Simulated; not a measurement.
# GeSe+ (doublet): correlated methods under varied settings

Aim: run GeSe+ (doublet) at one geometry under a spread of methods and options, and see what each costs and gives.

Method: the settings change from run to run; program: unnamed code, Gaussian basis.

13 further runs of the same task are left out: 7 that didn't finish, 6 set aside as unsound or not needed.

**1. What is computed**

The geometry is a PBE0/def2-TZVP stationary point (not a proven minimum) of the parent state, kept for this charge and spin. No spin-orbit coupling is included. The filled d shell of Ge, Se may be among the frozen orbitals whatever the setting's name suggests; the logs give the count.

2 atoms, charge 1, spin multiplicity 2.

Atoms are counted from 1 here; the program's logs count them from 0.

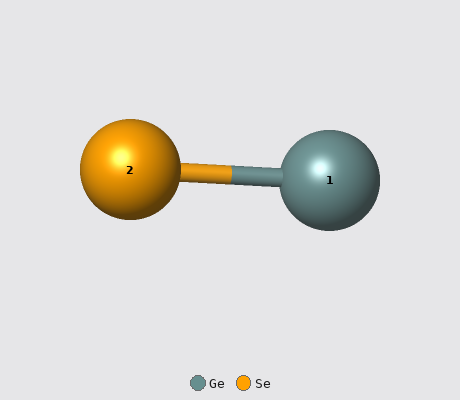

The geometry (germanium teal, selenium orange); atoms are numbered from 1 in the order of the file.

**2. HF/cc-pVDZ**

The input, in.yaml:

```yaml
crystal:
  periodic: [false, false, false]
  atoms:
    - {symbol: Ge, position_ang: [0.000000, 0.000000, 0.000000]}
    - {symbol: Se, position_ang: [0.000000, 0.000000, 2.140400]}
basis:
  gaussian: {orbitals: cc-pVDZ}
total_charge: 1
magnetization: {spin_polarized: false, initial_magnetization: 1}
hamiltonian: {xc: hf}
output: {forces: true, orbitals: {seedname: orbitals}}
```

Started as:

```sh
dft run in.yaml --threads 1 --pin off --events-out ev --progress --plain --max-ram 2393MiB
```

The log of the run:

```text
Functional definition: HF
  name "HF"
  cite "Fock, Z. Phys. 61, 126 (1930) doi:10.1007/BF01340294"
  parent pbe
  exchange = exact_x
  correlation = 0
657 factors; integrals over basis functions are off by at most 7.3e-4 eV
mean field evaluation 1: about -121763.5421 eV, gradient 2.4e1 eV
mean field evaluation 2: about -121763.5475 eV, gradient 2.4e1 eV
mean field evaluation 4: about -121766.6291 eV, gradient 1.3e0 eV
mean field evaluation 8: about -121766.6412 eV, gradient 6.6e-4 eV
mean field evaluation 16: about -121767.4109 eV, gradient 4.2e-1 eV
mean field evaluation 32: about -121766.8964 eV, gradient 3.1e0 eV
mean field -121767.42376571 eV, -4474.8702864655 hartree, gradient 1.3e-5 eV, S^2 0.750000; 3 other end points of the search recorded, 0 dependent functions left out
the calculation of the forces begins
reference -121767.42376571 eV, -4474.8702864655 hartree; 33, 32 occupied and 21, 22 virtual orbitals, 657 factors
Total energy: -121767.42376571 eV, -4474.8702864655 hartree
Atom 0 at     0.000000     0.000000     0.000000 Å, force     0.000000     0.000000    -3.289370 eV/Å
Atom 1 at     0.000000     0.000000     2.140400 Å, force     0.000000    -0.000000     3.289370 eV/Å
Dipole moment:     0.000000    -0.000000    -0.460662 e Å
```

Run time: 7 s. Hardware: 1 thread of AMD EPYC, shared host.

**3. CCSD(T) on ROHF/cc-pVDZ**

The input, in.yaml:

```yaml
crystal:
  periodic: [false, false, false]
  atoms:
    - {symbol: Ge, position_ang: [0.000000, 0.000000, 0.000000]}
    - {symbol: Se, position_ang: [0.000000, 0.000000, 2.140400]}
basis:
  gaussian: {orbitals: cc-pVDZ, fitting: {mean_field: def2-universal-jkfit}}
total_charge: 1
magnetization: {spin_polarized: false, initial_magnetization: 1}
correlation: {method: ccsd_t, electrons: outside_noble_gas}
accuracy: high
output: {forces: true}
```

Launched as before.

The log of the run (excerpt; [...] marks lines left out):

```text
Functional definition: HF
  name "HF"
  cite "Fock, Z. Phys. 61, 126 (1930) doi:10.1007/BF01340294"
  parent pbe
[...]
532 factors; integrals over basis functions are off by at most 1.3e-2 eV
[...]
mean field -121767.42135720 eV, -4474.8701979544 hartree, gradient 6.8e-8 eV, S^2 0.750000; 9 other end points of the search recorded, 0 dependent functions left out
[...]
determinant -121767.42135720 eV, -4474.8701979544 hartree, with singles and doubles -121772.08398538 eV, -4475.0415463798 hartree
determinant -121766.63865514 eV, -4474.8414341844 hartree, with singles and doubles -121771.85699860 eV, -4475.0332047694 hartree
determinant -121767.42135720 eV, -4474.8701979544 hartree, with singles and doubles -121772.08408506 eV, -4475.0415500430 hartree
determinant -121766.63865514 eV, -4474.8414341844 hartree, with singles and doubles -121771.85666202 eV, -4475.0331924002 hartree
28 core orbitals not correlated: weight in the atoms' cores, before any rotation towards them, 0.999 or more for the frozen orbitals, at most 0.001 for the correlated occupied ones
reference -121767.42135720 eV, -4474.8701979544 hartree; 5, 4 occupied and 21, 22 virtual orbitals, 532 factors
second order -3.87881846 eV of doubles, -0.05423925 eV of singles
cycle   1  -4.66272445 eV  change    3.4e-6 eV  update   4.4e-6
[...]
cycle  13  -4.66272140 eV  change  -5.6e-10 eV  update   1.1e-9
perturbative correction -0.16942311 eV, -0.0062261843 hartree
[...]
Total energy: -121772.25350170 eV, -4475.0477759897 hartree
Atom 0 at     0.000000     0.000000     0.000000 Å, force     0.000000    -0.000000    -3.946037 eV/Å
Atom 1 at     0.000000     0.000000     2.140400 Å, force    -0.000000     0.000000     3.946037 eV/Å
Dipole moment:     0.000000    -0.000000    -0.324942 e Å
```

Wall time 42 s (1 thread of AMD EPYC, shared host).

From the report: correlation -4.8321 eV; T1 0.026; largest double amplitude 0.08.

**4. NEVPT4(SD)(7,6)/cc-pVDZ**

The input, in.yaml:

```yaml
crystal:
  periodic: [false, false, false]
  atoms:
    - {symbol: Ge, position_ang: [0.000000, 0.000000, 0.000000]}
    - {symbol: Se, position_ang: [0.000000, 0.000000, 2.140400]}
basis:
  gaussian: {orbitals: cc-pVDZ}
total_charge: 1
magnetization: {spin_polarized: false, initial_magnetization: 1}
correlation: {method: fic_nevpt4_sd, electrons: outside_noble_gas, active_space: {window: {electrons: 7, orbitals: 6}, states: [{multiplicity: 2, weights: [1, 0.5]}]}}
accuracy: high
```

Launched as before.

The log of the run (excerpt; [...] marks lines left out):

```text
Functional definition: HF
  name "HF"
  cite "Fock, Z. Phys. 61, 126 (1930) doi:10.1007/BF01340294"
  parent pbe
[...]
1010 factors; integrals over basis functions are off by at most 4.6e-9 eV
[...]
mean field -121767.42389999 eV, -4474.8702914002 hartree, gradient 9.5e-9 eV, S^2 0.750000; 9 other end points of the search recorded, 0 dependent functions left out
reference -121767.42389999 eV, -4474.8702914002 hartree; 33, 32 occupied and 21, 22 virtual orbitals, 1010 factors
state -121768.24733941 eV, -4474.9005522410 hartree
state -121768.22274745 eV, -4474.8996485031 hartree
state -121768.24733941 eV, -4474.9005522410 hartree; corrected -121772.14353031 eV, -4475.0437346154 hartree
state -121768.22274745 eV, -4474.8996485031 hartree; corrected -121772.13397131 eV, -4475.0433833287 hartree
state -121768.21029815 eV, -4474.8991909998 hartree
state -121768.10801329 eV, -4474.8954321003 hartree
state -121768.21029815 eV, -4474.8991909998 hartree; corrected -121772.17460773 eV, -4475.0448766896 hartree
state -121768.10801329 eV, -4474.8954321003 hartree; corrected -121772.23707249 eV, -4475.0471722273 hartree
state -121768.21029815 eV, -4474.8991909998 hartree; corrected -121772.17460773 eV, -4475.0448766896 hartree
state -121768.10801329 eV, -4474.8954321003 hartree; corrected -121772.23707249 eV, -4475.0471722273 hartree
the orbitals are reached from a further start. From the first start the search ends at -121768.23858951 eV, -4474.9002306880 hartree
WARN: the results are in doubt because another end's mean lies 0.063 eV lower, and its corrected mean 0.055 eV higher
Total energy: -121772.19542932 eV, -4475.0456418688 hartree
In doubt: another end's mean lies 0.063 eV lower, and its corrected mean 0.055 eV higher
```

Run time: 49 s. Hardware: 1 thread of AMD EPYC, shared host.

From the report: 148 determinants; active occupations (of the averaged states) 1.96, 1.94, 1.61, 1.35, 0.08, 0.07. Mind the lines of doubt at the end of the log.

**5. CCSDT(Q)/B on UHF/cc-pVDZ**

The input, in.yaml:

```yaml
crystal:
  periodic: [false, false, false]
  atoms:
    - {symbol: Ge, position_ang: [0.000000, 0.000000, 0.000000]}
    - {symbol: Se, position_ang: [0.000000, 0.000000, 2.140400]}
basis:
  gaussian: {orbitals: cc-pVDZ, point_charges: [{charge: -1.00, position_ang: [3.319, 0.451, 0.982]}]}
total_charge: 1
magnetization: {spin_polarized: true, initial_magnetization: 1}
correlation: {method: ccsdt_q_b, electrons: outside_noble_gas}
```

The command is unchanged.

The log of the run (excerpt; [...] marks lines left out):

```text
Functional definition: HF
  name "HF"
  cite "Fock, Z. Phys. 61, 126 (1930) doi:10.1007/BF01340294"
  parent pbe
[...]
1054 factors; integrals over basis functions are off by at most 1.1e-7 eV
[...]
mean field -121772.03699782 eV, -4475.0398196188 hartree, gradient 3.2e-6 eV, S^2 0.764726; 17 other end points of the search recorded, 0 dependent functions left out
determinant -121772.03699782 eV, -4475.0398196188 hartree, with singles and doubles -121776.57965850 eV, -4475.2067593194 hartree
determinant -121771.69645518 eV, -4475.0273049076 hartree, with singles and doubles -121776.25493503 eV, -4475.1948259520 hartree
determinant -121770.91760703 eV, -4474.9986827660 hartree, with singles and doubles -121775.93186119 eV, -4475.1829532076 hartree
determinant -121769.21433434 eV, -4474.9360886491 hartree, with singles and doubles -121773.10696476 eV, -4475.0791401786 hartree
[...]
determinant -121768.57519906 eV, -4474.9126008609 hartree, with singles and doubles -121772.49497733 eV, -4475.0566500552 hartree
determinant -121772.03699782 eV, -4475.0398196188 hartree, with singles and doubles -121776.58015872 eV, -4475.2067777024 hartree
determinant -121771.69645518 eV, -4475.0273049076 hartree, with singles and doubles -121776.25500240 eV, -4475.1948284278 hartree
28 core orbitals not correlated: weight in the atoms' cores, before any rotation towards them, 0.999 or more for the frozen orbitals, at most 0.001 for the correlated occupied ones
reference -121772.03699782 eV, -4475.0398196188 hartree; 5, 4 occupied and 21, 22 virtual orbitals, 1054 factors
second order -3.80500469 eV of doubles, -0.00000000 eV of singles
cycle   1  -4.29392238 eV  change   -4.9e-1 eV  update   8.8e-2
[...]
cycle  26  -4.73804789 eV  change   -3.0e-7 eV  update   5.3e-7
perturbative correction -0.01034240 eV, -0.0003800763 hartree
Total energy: -121776.78538812 eV, -4475.2143197436 hartree
```

Run time: 95 s. Hardware: 1 thread of AMD EPYC, shared host.

From the report: ⟨S²⟩ of the determinant 0.765 (pure doublet: 0.75); correlation -4.7484 eV; T1 0.027; largest double amplitude 0.09.

**6. BCCD(T) on UHF/cc-pVDZ**

The input, in.yaml:

```yaml
crystal:
  periodic: [false, false, false]
  atoms:
    - {symbol: Ge, position_ang: [0.000000, 0.000000, 0.000000]}
    - {symbol: Se, position_ang: [0.000000, 0.000000, 2.140400]}
basis:
  gaussian: {orbitals: cc-pVDZ}
total_charge: 1
magnetization: {spin_polarized: true, initial_magnetization: 1}
correlation: {method: bccd_t, electrons: valence}
accuracy: high
```

The command is unchanged.

The log of the run (excerpt; [...] marks lines left out):

```text
Functional definition: HF
  name "HF"
  cite "Fock, Z. Phys. 61, 126 (1930) doi:10.1007/BF01340294"
  parent pbe
[...]
1010 factors; integrals over basis functions are off by at most 4.6e-9 eV
[...]
mean field -121767.51122563 eV, -4474.8735005584 hartree, gradient 1.2e-8 eV, S^2 0.761149; 20 other end points of the search recorded, 0 dependent functions left out
determinant -121767.51122563 eV, -4474.8735005584 hartree, with singles and doubles -121772.91448201 eV, -4475.0720665679 hartree
determinant -121766.85701205 eV, -4474.8494586529 hartree, with singles and doubles -121772.69008237 eV, -4475.0638200331 hartree
determinant -121764.69960922 eV, -4474.7701755611 hartree, with singles and doubles -121769.42852951 eV, -4474.9439601764 hartree
determinant -121764.48682297 eV, -4474.7623558108 hartree, with singles and doubles -121769.54327027 eV, -4474.9481768213 hartree
[...]
determinant -121764.06242442 eV, -4474.7467594516 hartree, with singles and doubles -121769.10455270 eV, -4474.9320542482 hartree
determinant -121767.51122563 eV, -4474.8735005584 hartree, with singles and doubles -121772.91432933 eV, -4475.0720609570 hartree
determinant -121766.85701205 eV, -4474.8494586529 hartree, with singles and doubles -121772.69260179 eV, -4475.0639126201 hartree
18 core orbitals not correlated: weight in the atoms' cores, before any rotation towards them, 1.000 or more for the frozen orbitals, at most 0.000 for the correlated occupied ones
reference -121767.51122563 eV, -4474.8735005584 hartree; 15, 14 occupied and 21, 22 virtual orbitals, 1010 factors
second order -4.70472511 eV of doubles, -0.00000000 eV of singles
cycle   1  -5.38782578 eV  change    1.5e-2 eV  update   1.3e-2
[...]
cycle  20  -5.38629728 eV  change   -2.2e-9 eV  update   3.3e-9
perturbative correction -0.22674105 eV, -0.0083325800 hartree
Total energy: -121773.12426396 eV, -4475.0797759124 hartree
```

It took 1.7 min on 1 thread of AMD EPYC, shared host; peak memory 0.25 GiB.

From the report: ⟨S²⟩ of the determinant 0.761 (pure doublet: 0.75); correlation -5.6130 eV; largest double amplitude 0.08.

**7. All runs side by side**

Where basis and cores are those of an earlier UCCSDT(Q)/cc-pVDZ run (-121772.3009 eV), and the state is the same kind, the miss against it is given. † marks a result that the program doubts.

| level | correlated | functions | energy (eV) | from UCCSDT(Q) (meV) | time |
| --- | --- | --- | --- | --- | --- |
| HF/cc-pVDZ |  | 54 | -121767.4238 | 4877.2 | 7 s |
| CCSD(T) on ROHF/cc-pVDZ | outside noble gas | 54 | -121772.2535 | 47.4 | 42 s |
| NEVPT4(SD)(7,6)/cc-pVDZ (mean of several states) † | outside noble gas | 54 | -121772.1954 |  | 49 s |
| CCSDT(Q)/B on UHF/cc-pVDZ (beside a point charge) | outside noble gas | 54 | -121776.7854 |  | 95 s |
| BCCD(T) on UHF/cc-pVDZ | valence | 54 | -121773.1243 |  | 1.7 min |

**8. Outcome**

| quantity | value |
| --- | --- |
| runs | 5 |
| quickest | HF/cc-pVDZ, 7 s |
| slowest | BCCD(T) on UHF/cc-pVDZ, 1.7 min |

**Reading.** Total energies in different bases, with other cores or another treatment of relativity can't be set against each other. BCCD(T) on UHF/cc-pVDZ took 15 times as long as HF/cc-pVDZ; the jobs differ in more than the method. Hartree-Fock, CASSCF and CASCI lack dynamic correlation by design.
